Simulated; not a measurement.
# Ge: thermal expansion from first principles

Germanium (Ge) in the cubic space group Fd3̄m; a = 5.700 Å. Computed with PBE+D3(BJ) phonons from the program in the quasi-harmonic approximation.

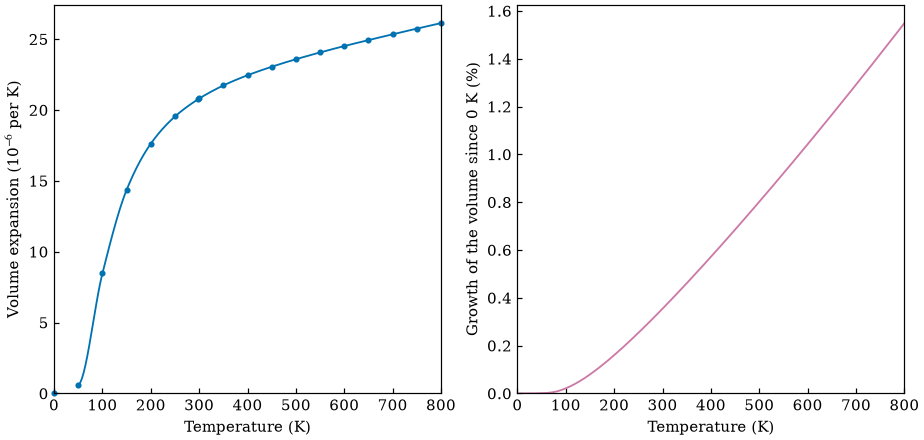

At 300 K the volume grows by 20.8 × 10⁻⁶ per kelvin, which is 6.9 × 10⁻⁶ for a length. From 0 to 800 K the volume grows by 1.55 % in all. These are quasi-harmonic values: phonons at several volumes, no other anharmonic effects.

Cost of the run (DFPT phonons and thermal expansion, PBE+D3(BJ), Ge, 2 atoms, k-mesh 16×16×16, cutoff 487.2 eV, q-mesh 4×4×4): 26 min of wall time on 8 threads of Arm Neoverse V1, shared host.
